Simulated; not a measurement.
# The crystal structure of Sc₂C

Sc₂C, trigonal, space group P3̄m1 (No. 164), a = 3.288 Å and c = 5.625 Å. This is the relaxed structure, by PBEsol.

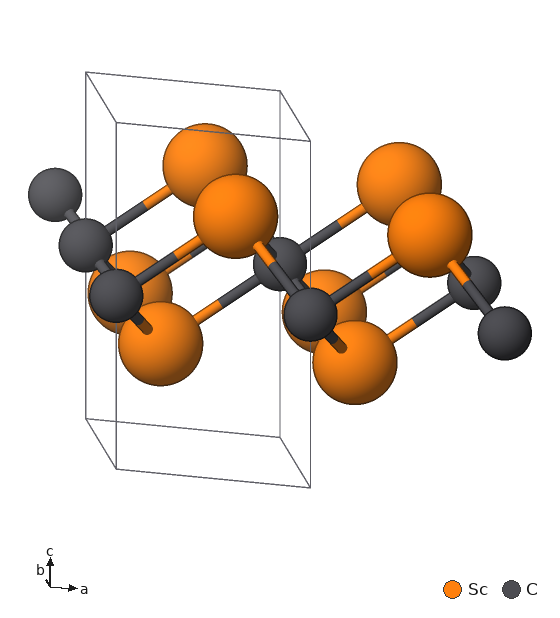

Thin lines mark the conventional cell.

Around each Sc lie three C, 2.26 Å away. Each C is bound to six Sc. The bonds drawn link the atoms into layers; none run from one layer to the next.

The conventional cell holds 1 formula unit in 52.7 Å³, which makes a density of 3.21 g/cm³. The run says nothing on whether this crystal structure is the stable one.

Run time: 29 s on 1 thread of Arm Neoverse V2, shared host (cell relaxation, PBEsol, Sc2C, 3 atoms, k-mesh 13×13×7, cutoff 420 eV).
